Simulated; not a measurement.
## LiVP2O7: paramagnetic NMR shifts

Aim: the shifts that the unpaired electrons of V give to the NMR lines of 7Li, 31P and 17O in LiVP2O7 at 340 K.

Main program and level: unnamed code; DFT, PBEsol+U, plane-wave PAW, default files (PAW set soft_2), collinear spin, scalar-relativistic.

**1. The structure**

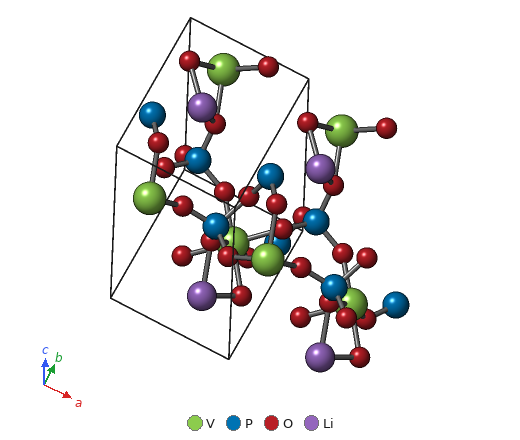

The cell as given, from a free direction (vanadium green, phosphorus blue, oxygen red, lithium purple). 2×1×1 cells are drawn. Some periodic images of atoms are drawn too.

The cell is a computed entry of the Materials Project; it need not be the form that is stable at ambient conditions. The atoms were relaxed beforehand at this level of theory at fixed cell, with all moments parallel.

**2. The ferromagnetic state**

With all V moments parallel, the spin density at each nucleus is that of the fully magnetised paramagnet. A Hubbard U holds the open shell closer to the ion than the plain functional does, which changes how much spin reaches the ligands.

input.yaml reads:

```yaml
crystal:
  lattice:
    - [4.898693, 0.0, 0.0]
    - [0.0, 8.319584, 0.0]
    - [-2.211335, 0.0, 6.691391]
  atoms:
    - { symbol: V, position: [0.709755667, 0.5001282529, 0.2259493367], spin: 2.0 }
    - { symbol: V, position: [0.290244333, 0.0001282529, 0.7740506633], spin: 2.0 }
    - { symbol: P, position: [0.7280449485, 0.2128313811, 0.5873548095] }
    - { symbol: P, position: [0.2719550515, 0.7128313811, 0.4126451905] }
    - { symbol: P, position: [0.8981309951, 0.8214145054, 0.0262162507] }
    - { symbol: P, position: [0.1018690049, 0.3214145054, 0.9737837493] }
    - { symbol: O, position: [0.4718468665, 0.167696572, 0.6543371634] }
    - { symbol: O, position: [0.6452343907, 0.2976415576, 0.3854017607] }
    - { symbol: O, position: [0.2533848524, 0.1588065844, 0.9904914675] }
    - { symbol: O, position: [0.7466151476, 0.6588065844, 0.0095085325] }
    - { symbol: O, position: [0.3547656093, 0.7976415576, 0.6145982393] }
    - { symbol: O, position: [0.5281531335, 0.667696572, 0.3456628366] }
    - { symbol: O, position: [0.1035349664, 0.8274564512, 0.9006044403] }
    - { symbol: O, position: [0.8964650336, 0.3274564512, 0.0993955597] }
    - { symbol: O, position: [0.0874597692, 0.8467663301, 0.25616314] }
    - { symbol: O, position: [0.317445885, 0.4611050161, 0.0156192572] }
    - { symbol: O, position: [0.0785624738, 0.5671101066, 0.4105666767] }
    - { symbol: O, position: [0.9214375262, 0.0671101066, 0.5894333233] }
    - { symbol: O, position: [0.9125402308, 0.3467663301, 0.74383686] }
    - { symbol: O, position: [0.682554115, 0.9611050161, 0.9843807428] }
    - { symbol: Li, position: [0.6724373, 0.1471422426, 0.1612637243] }
    - { symbol: Li, position: [0.3275627, 0.6471422426, 0.8387362757] }
magnetization:
  spin_polarized: true
kpoints:
  mp_grid: { grid: [5, 3, 4] }
scf:
  lower_state_search: "off"
  occupations: { method: fermi_dirac, width: 0.02 }
hamiltonian:
  xc: pbesol
  hubbard: [{ species: V, l: d, u_eff: 3.25 }]
output:
  efg:
    contact_densities: true
    quadrupole_moments_barn: { V: -0.052, O: -0.02558, Li: -0.0401 }
  forces: false
  write_density: true
  write_potential: true
  elf: true
  volumetric_format: npy
```

On the command line:

```
dft run input.yaml --threads 8 --pin off --max-ram 16384MiB --backend cpu --events-out ev --progress --plain --runs-dir out
```

Numbers of over 12 decimals in the logs are rounded to 6 here.

The program printed:

```text
[a pick of lines, long numbers rounded; other set-up, energy and force rows are left out]
Functional definition: PBEsol
Crystal: 22 atoms, lattice volume = 272.708 Å³
Basis set: ecut = 420 eV, 5319 PW (Γ)
Symmetry: 2 space group operations
Magnetic group: BNS 4.7 (UNI 14), of the structure as read, at distance tolerance 6.5e-5 Å
k-points: 22 of 60 (time reversal used)
Functional: x = pbesol(κ = 0.804, μ = 0.123457), c = pbesol(β = 0.046)
SCF iter   1: F=—  HF=-17011.950668 eV  |F-HF|=—  |Δ(HF+E_count)|=         —  Δρ=9.69e-2 (↑9.69e-2 ↓5.50e-2)  dr2=9.62e1  dr2_m=2.26e0  M=4.180 μB ∫|m|=7.108 μB  β_m=1.00  ethr=3.10e-3  ⟨swp⟩=7.1  Hψ=18447  notcnv=0  defer=182
preconditioner: auto → Kerker (q_TF=auto, 2.430 Å⁻¹)  [metal: Δε(μ)=0.013 eV  Ē_g=14.304 eV  σ=0.020 eV  W_gap=0.16  n_scr=62 (ndim 8)  ℏωp=24.2 eV  f_vac=0.086  D(μ)=13.55/eV (n_scr^D=130)]
SCF iter   2: F=—  HF=-17002.509619 eV  |F-HF|=—  |Δ(HF+E_count)|=    9.44e0  Δρ=4.23e-2 (↑4.23e-2 ↓3.39e-2)  dr2=1.64e1  dr2_m=6.91e-1  M=4.000 μB ∫|m|=5.374 μB  β_m=0.30  ethr=3.10e-3  ⟨swp⟩=3.5  Hψ=8608  notcnv=0  defer=703
preconditioner: auto → Resta (q_TF=auto, 2.430 Å⁻¹)  ε∞=3.7  [insulator: Δε(μ)=0.109 eV  Ē_g=14.860 eV  σ=0.020 eV  W_gap=0.88  n_scr=62 (ndim 8)  ℏωp=24.2 eV  f_vac=0.084  D(μ)=0.91/eV (n_scr^D=2)  ε∞_Penn≈3.7]
SCF iter   3: F=—  HF=-17000.180615 eV  |F-HF|=—  |Δ(HF+E_count)|=    2.33e0  Δρ=2.53e-2 (↑2.53e-2 ↓2.08e-2)  dr2=5.54e0  dr2_m=4.15e-1  M=4.000 μB ∫|m|=5.268 μB  β_m=0.30  ethr=3.10e-3  ⟨swp⟩=2.6  Hψ=6693  notcnv=0  defer=706
SCF iter   4: F=—  HF=-16999.668590 eV  |F-HF|=—  |Δ(HF+E_count)|=   5.12e-1  Δρ=1.68e-2 (↑1.68e-2 ↓1.47e-2)  dr2=1.14e0  dr2_m=3.10e-1  M=4.000 μB ∫|m|=4.991 μB  β_m=0.30  ethr=3.10e-3  ⟨swp⟩=3.4  Hψ=6523  notcnv=0  defer=788
SCF iter   5: F=—  HF=-16999.911419 eV  |F-HF|=—  |Δ(HF+E_count)|=   2.43e-1  Δρ=1.28e-2 (↑1.28e-2 ↓7.35e-3)  dr2=2.38e-1  dr2_m=2.28e-1  M=4.000 μB ∫|m|=4.741 μB  β_m=0.30  ethr=8.36e-4  ⟨swp⟩=3.9  Hψ=7000  notcnv=0  defer=782
SCF iter   6: F=—  HF=-17000.166319 eV  |F-HF|=—  |Δ(HF+E_count)|=   2.55e-1  Δρ=8.68e-3 (↑8.68e-3 ↓6.25e-3)  dr2=9.73e-2  dr2_m=1.26e-1  M=4.000 μB ∫|m|=4.661 μB  β_m=0.30  ethr=1.75e-4  ⟨swp⟩=3.7  Hψ=5552  notcnv=0  defer=779
SCF iter   7: F=—  HF=-17000.304311 eV  |F-HF|=—  |Δ(HF+E_count)|=   1.38e-1  Δρ=5.67e-3 (↑4.54e-3 ↓5.67e-3)  dr2=9.55e-3  dr2_m=6.30e-2  M=4.000 μB ∫|m|=4.625 μB  β_m=0.30  ethr=7.15e-5  ⟨swp⟩=3.8  Hψ=6832  notcnv=0  defer=777
SCF iter   8: F=—  HF=-17000.380584 eV  |F-HF|=—  |Δ(HF+E_count)|=   7.63e-2  Δρ=4.10e-3 (↑4.07e-3 ↓4.10e-3)  dr2=1.62e-3  dr2_m=4.13e-2  M=4.000 μB ∫|m|=4.560 μB  β_m=0.30  ethr=7.02e-6  ⟨swp⟩=3.5  Hψ=6872  notcnv=0  defer=772
SCF iter   9: F=—  HF=-17000.422559 eV  |F-HF|=—  |Δ(HF+E_count)|=   4.20e-2  Δρ=3.35e-3 (↑3.35e-3 ↓3.06e-3)  dr2=1.94e-3  dr2_m=2.54e-2  M=4.000 μB ∫|m|=4.515 μB  β_m=0.65  ethr=1.19e-6  ⟨swp⟩=2.9  Hψ=6953  notcnv=0  defer=758
SCF iter  10: F=—  HF=-17000.477534 eV  |F-HF|=—  |Δ(HF+E_count)|=   5.50e-2  Δρ=6.96e-4 (↑5.59e-4 ↓6.96e-4)  dr2=2.48e-3  dr2_m=2.27e-4  M=4.000 μB ∫|m|=4.376 μB  β_m=0.61  ethr=1.19e-6  ⟨swp⟩=4.0  Hψ=8174  notcnv=0  defer=752
[...]
SCF iter  12: F=—  HF=-17000.477834 eV  |F-HF|=—  |Δ(HF+E_count)|=   4.43e-4  Δρ=1.61e-4 (↑1.61e-4 ↓1.49e-4)  dr2=8.60e-5  dr2_m=2.41e-5  M=4.000 μB ∫|m|=4.360 μB  β_m=0.89  ethr=1.12e-7  ⟨swp⟩=2.8  Hψ=6637  notcnv=0  defer=750
SCF iter  13: F=—  HF=-17000.478139 eV  |F-HF|=—  |Δ(HF+E_count)|=   3.05e-4  Δρ=1.52e-4 (↑1.52e-4 ↓7.16e-5)  dr2=5.73e-5  dr2_m=1.09e-5  M=4.000 μB ∫|m|=4.356 μB  β_m=0.94  ethr=6.32e-8  ⟨swp⟩=2.7  Hψ=6519  notcnv=0  defer=750
SCF iter  14: F=—  HF=-17000.478303 eV  |F-HF|=—  |Δ(HF+E_count)|=   1.64e-4  Δρ=1.27e-4 (↑1.27e-4 ↓5.14e-5)  dr2=2.81e-5  dr2_m=9.49e-6  M=4.000 μB ∫|m|=4.354 μB  β_m=0.97  ethr=4.21e-8  ⟨swp⟩=2.4  Hψ=6322  notcnv=0  defer=750
SCF iter  15: F=—  HF=-17000.478524 eV  |F-HF|=—  |Δ(HF+E_count)|=   2.21e-4  Δρ=1.08e-4 (↑1.08e-4 ↓4.20e-5)  dr2=2.32e-5  dr2_m=6.34e-6  M=4.000 μB ∫|m|=4.354 μB  β_m=0.65  ethr=2.07e-8  ⟨swp⟩=2.8  Hψ=6652  notcnv=0  defer=750
SCF iter  16: F=—  HF=-17000.478704 eV  |F-HF|=—  |Δ(HF+E_count)|=   1.80e-4  Δρ=7.83e-5 (↑7.83e-5 ↓2.56e-5)  dr2=9.40e-6  dr2_m=3.85e-6  M=4.000 μB ∫|m|=4.354 μB  β_m=0.34  ethr=1.70e-8  ⟨swp⟩=2.6  Hψ=6509  notcnv=0  defer=750
SCF iter  17: F=—  HF=-17000.478806 eV  |F-HF|=—  |Δ(HF+E_count)|=   1.02e-4  Δρ=5.30e-5 (↑5.30e-5 ↓1.32e-5)  dr2=2.44e-6  dr2_m=2.06e-6  M=4.000 μB ∫|m|=4.354 μB  β_m=0.77  ethr=6.91e-9  ⟨swp⟩=3.0  Hψ=6683  notcnv=0  defer=750
SCF iter  18: F=—  HF=-17000.478913 eV  |F-HF|=—  |Δ(HF+E_count)|=   1.07e-4  Δρ=3.12e-5 (↑3.12e-5 ↓1.47e-5)  dr2=2.26e-6  dr2_m=6.79e-7  M=4.000 μB ∫|m|=4.352 μB  β_m=0.89  ethr=1.79e-9  ⟨swp⟩=3.5  Hψ=9488  notcnv=0  defer=750
SCF iter  19: F=—  HF=-17000.478916 eV  |F-HF|=—  |Δ(HF+E_count)|=   3.18e-6  Δρ=1.34e-5 (↑1.34e-5 ↓9.07e-6)  dr2=7.02e-7  dr2_m=7.93e-8  M=4.000 μB ∫|m|=4.352 μB  β_m=0.92  ethr=1.66e-9  ⟨swp⟩=2.0  Hψ=6359  notcnv=0  defer=750
SCF iter  20: F=—  HF=-17000.478917 eV  |F-HF|=—  |Δ(HF+E_count)|=   5.37e-7  Δρ=7.35e-6 (↑7.35e-6 ↓3.25e-6)  dr2=1.11e-7  dr2_m=3.20e-8  M=4.000 μB ∫|m|=4.352 μB  β_m=0.93  ethr=5.16e-10  ⟨swp⟩=2.6  Hψ=6532  notcnv=0  defer=750
[...]
atom   4  P  V_zz =    +5.383857   η = 0.2366   by run symmetry: allowed
            electrostatic potential = -1487.855349 V   contact ρ = 15949.616700 e/Å³   contact ρ_s (e/Å³): all electrons +0.252925, valence +0.247684
  atom   5  P  V_zz =    +4.552266   η = 0.2712   by run symmetry: allowed
            electrostatic potential = -1487.611594 V   contact ρ = 15949.895063 e/Å³   contact ρ_s (e/Å³): all electrons +0.289958, valence +0.283257
  atom   6  P  V_zz =    +4.552266   η = 0.2712   by run symmetry: allowed
            electrostatic potential = -1487.611594 V   contact ρ = 15949.895063 e/Å³   contact ρ_s (e/Å³): all electrons +0.289958, valence +0.283257
  atom   7  O  V_zz =    +9.939123   η = 0.0700   by run symmetry: allowed   C_q = -6.1476 MHz
            electrostatic potential = -619.356882 V   contact ρ = 2142.257425 e/Å³   contact ρ_s (e/Å³): all electrons -0.112255, valence -0.125515
  atom   8  O  V_zz =    +9.964975   η = 0.3537   by run symmetry: allowed   C_q = -6.1636 MHz
            electrostatic potential = -619.184799 V   contact ρ = 2141.880284 e/Å³   contact ρ_s (e/Å³): all electrons -0.093741, valence -0.093276
  atom   9  O  V_zz =    +9.224568   η = 0.3894   by run symmetry: allowed   C_q = -5.7056 MHz
            electrostatic potential = -619.057268 V   contact ρ = 2142.279523 e/Å³   contact ρ_s (e/Å³): all electrons -0.028933, valence -0.031084
  atom  10  O  V_zz =    +9.224568   η = 0.3894   by run symmetry: allowed   C_q = -5.7056 MHz
            electrostatic potential = -619.057268 V   contact ρ = 2142.279523 e/Å³   contact ρ_s (e/Å³): all electrons -0.028933, valence -0.031084
  atom  11  O  V_zz =    +9.964975   η = 0.3537   by run symmetry: allowed   C_q = -6.1636 MHz
            electrostatic potential = -619.184799 V   contact ρ = 2141.880284 e/Å³   contact ρ_s (e/Å³): all electrons -0.093741, valence -0.093276
  atom  12  O  V_zz =    +9.939123   η = 0.0700   by run symmetry: allowed   C_q = -6.1476 MHz
            electrostatic potential = -619.356882 V   contact ρ = 2142.257425 e/Å³   contact ρ_s (e/Å³): all electrons -0.112255, valence -0.125515
  atom  13  O  V_zz =    +9.621161   η = 0.2031   by run symmetry: allowed   C_q = -5.9509 MHz
            electrostatic potential = -618.942291 V   contact ρ = 2142.032193 e/Å³   contact ρ_s (e/Å³): all electrons -0.064783, valence -0.082091
  atom  14  O  V_zz =    +9.621161   η = 0.2031   by run symmetry: allowed   C_q = -5.9509 MHz
            electrostatic potential = -618.942291 V   contact ρ = 2142.032193 e/Å³   contact ρ_s (e/Å³): all electrons -0.064783, valence -0.082091
  atom  15  O  V_zz =   +12.778607   η = 0.5460   by run symmetry: allowed   C_q = -7.9038 MHz
            electrostatic potential = -617.957099 V   contact ρ = 2141.903657 e/Å³   contact ρ_s (e/Å³): all electrons +0.026030, valence +0.026129
  atom  16  O  V_zz =    +9.214352   η = 0.3934   by run symmetry: allowed   C_q = -5.6993 MHz
            electrostatic potential = -618.907464 V   contact ρ = 2142.064335 e/Å³   contact ρ_s (e/Å³): all electrons -0.007903, valence -0.024557
  atom  17  O  V_zz =    +9.142587   η = 0.3454   by run symmetry: allowed   C_q = -5.6549 MHz
            electrostatic potential = -619.265841 V   contact ρ = 2142.743389 e/Å³   contact ρ_s (e/Å³): all electrons -0.075175, valence -0.091803
  atom  18  O  V_zz =    +9.142587   η = 0.3454   by run symmetry: allowed   C_q = -5.6549 MHz
            electrostatic potential = -619.265841 V   contact ρ = 2142.743389 e/Å³   contact ρ_s (e/Å³): all electrons -0.075175, valence -0.091803
  atom  19  O  V_zz =   +12.778607   η = 0.5460   by run symmetry: allowed   C_q = -7.9038 MHz
            electrostatic potential = -617.957099 V   contact ρ = 2141.903657 e/Å³   contact ρ_s (e/Å³): all electrons +0.026030, valence +0.026129
  atom  20  O  V_zz =    +9.214352   η = 0.3934   by run symmetry: allowed   C_q = -5.6993 MHz
            electrostatic potential = -618.907464 V   contact ρ = 2142.064335 e/Å³   contact ρ_s (e/Å³): all electrons -0.007903, valence -0.024557
  atom  21  Li V_zz =    +0.163421   η = 0.5970   by run symmetry: allowed   C_q = -0.1585 MHz
            electrostatic potential = -167.300967 V   contact ρ = 92.935111 e/Å³   contact ρ_s (e/Å³): all electrons +0.007503, valence +0.007344
  atom  22  Li V_zz =    +0.163421   η = 0.5970   by run symmetry: allowed   C_q = -0.1585 MHz
            electrostatic potential = -167.300967 V   contact ρ = 92.935111 e/Å³   contact ρ_s (e/Å³): all electrons +0.007503, valence +0.007344
--- Band table (eV; the first three rows and the last of 44) ---
  k-point 0 ↑: bands = ["-60.4041", "-60.4041", "-38.8040", "-38.8038", "-34.4823", "-34.4823", "-34.4278", "-34.4277", "-34.0610", "-34.0609", "-17.6431", "-17.5286", "-16.2230", "-16.2196", "-15.0849", "-14.9491", "-14.5473", "-14.3699", "-14.3493", "-14.2308", "-14.1169", "-14.0713", "-13.9425", "-13.9387", "-6.0927", "-6.0169", "-4.4808", "-3.5502", "-2.9326", "-2.8617", "-2.5311", "-2.3641", "-2.1012", "-2.0038" [...]
  k-point 1 ↑: bands = ["-60.4041", "-60.4041", "-38.8040", "-38.8038", "-34.4823", "-34.4823", "-34.4278", "-34.4277", "-34.0610", "-34.0609", "-17.6209", "-17.5250", "-16.2916", "-16.2417", "-15.0486", "-14.9211", "-14.5214", "-14.3684", "-14.3487", "-14.2320", "-14.1344", "-14.0643", "-13.9417", "-13.9387", "-6.1772", "-6.0953", "-4.3265", "-3.5229", "-2.9846", "-2.8513", "-2.5985", "-2.4331", "-2.0829", "-1.9121" [...]
  k-point 2 ↑: bands = ["-60.4041", "-60.4041", "-38.8040", "-38.8038", "-34.4823", "-34.4823", "-34.4278", "-34.4277", "-34.0610", "-34.0610", "-17.5944", "-17.5249", "-16.3429", "-16.2778", "-15.0142", "-14.8970", "-14.4937", "-14.3612", "-14.3512", "-14.2338", "-14.1515", "-14.0597", "-13.9406", "-13.9391", "-6.2531", "-6.1696", "-4.1490", "-3.5574", "-2.9915", "-2.8595", "-2.5893", "-2.5609", "-1.9811", "-1.8744" [...]
  k-point 21 ↓: bands = ["-58.4930", "-58.4930", "-38.8023", "-38.8022", "-32.8830", "-32.8829", "-32.7693", "-32.7693", "-31.6670", "-31.6669", "-17.5452", "-17.5200", "-16.2092", "-16.2052", "-14.9706", "-14.9471", "-14.5480", "-14.5302", "-14.3205", "-14.2957", "-14.0922", "-14.0735", "-14.0223", "-14.0175", "-6.0785", "-6.0433", "-3.8008", "-3.6589", "-2.9457", "-2.8429", "-2.4461", "-2.3276", "-1.8659", "-1.8081 [...]
Occupation matrices written to <dir>
[key lines of the parts left out:]
SCF converged after 21 iterations
Magnetization: 4.0000 μB (70.0000 up, 66.0000 down)
Free energy (F): -17000.478917 eV
Fermi energy:    5.299719 eV
```

Wall time 27 s (8 threads of Intel Xeon Platinum 8375C at 2.90GHz (Ice Lake), shared host); peak memory 2 GiB; 3.2 min of CPU time.

The cell holds 4.00 μB on 2 V, so S = 1.00. The contact field is B = (2μ₀/3) μB ρ_s, 7.769 T for 1 e/Å³, and A_iso = γB/(2πS) sums over all ions. The valence part leaves out the polarisation of the shells that the files keep in the core (H has none; for Li and Na most or all inner electrons count as valence):

| site | atom | atoms in cell | links to V | field (T) | valence part (T) | A_iso (MHz) |
| --- | --- | --- | --- | --- | --- | --- |
| Li | 21 | 2 | 2 V through links of 91 to 97° (4) | 0.0583 | 0.0571 | 0.965 |
| P(1) | 3 | 2 | 3 V through links of 132° (1) and 146° (2) | 1.97 | 1.92 | 33.9 |
| P(2) | 5 | 2 | 3 V through links of 131 to 137° (3) | 2.25 | 2.20 | 38.9 |
| O(1) | 7 | 2 | bonded to 1 V at 1.98 Å | -0.872 | -0.975 | 5.04 |
| O(2) | 8 | 2 | bonded to 1 V at 2.10 Å | -0.728 | -0.725 | 4.21 |
| O(3) | 9 | 2 | bonded to 1 V at 2.07 Å | -0.225 | -0.242 | 1.30 |
| O(4) | 13 | 2 | bonded to 1 V at 2.05 Å | -0.503 | -0.638 | 2.91 |
| O(5) | 15 | 2 | no V within 3.2 Å | 0.202 | 0.203 | -1.17 |
| O(6) | 16 | 2 | bonded to 1 V at 2.05 Å | -0.0614 | -0.191 | 0.355 |
| O(7) | 17 | 2 | bonded to 1 V at 1.95 Å | -0.584 | -0.713 | 3.37 |

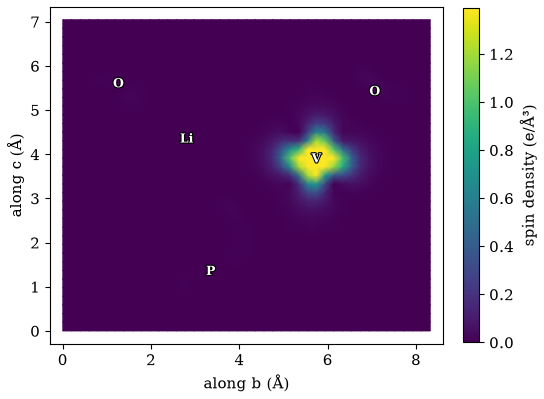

Spin density in the bc plane at fractional x = 0.290, with atoms of V and P and O and Li within 0.2 Å of it. The map starts off the cell's origin, so that atoms lie inside it.

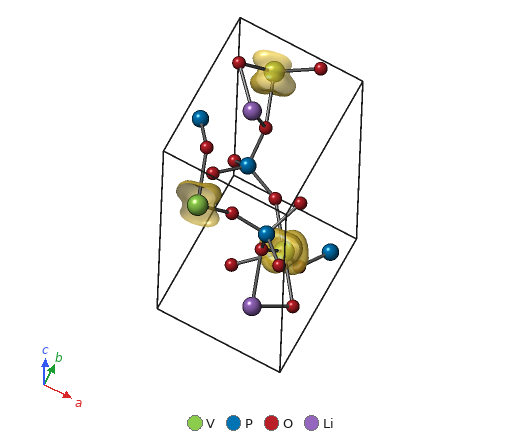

Surface of spin density = 0.18 e/Å³, which holds about 70 % of the integral of its size.

(Part 1 of 2 ends here.)

[Logs are printed without paths, hosts, clocks, repeated set-up lines and the standing remarks that a program may print on its own settings, such as how far it seeks lower states.]

[Hosts, paths, dates, database ids (printed as entryN), source tags and the programs' standing remarks are cut or masked in the printed files.]
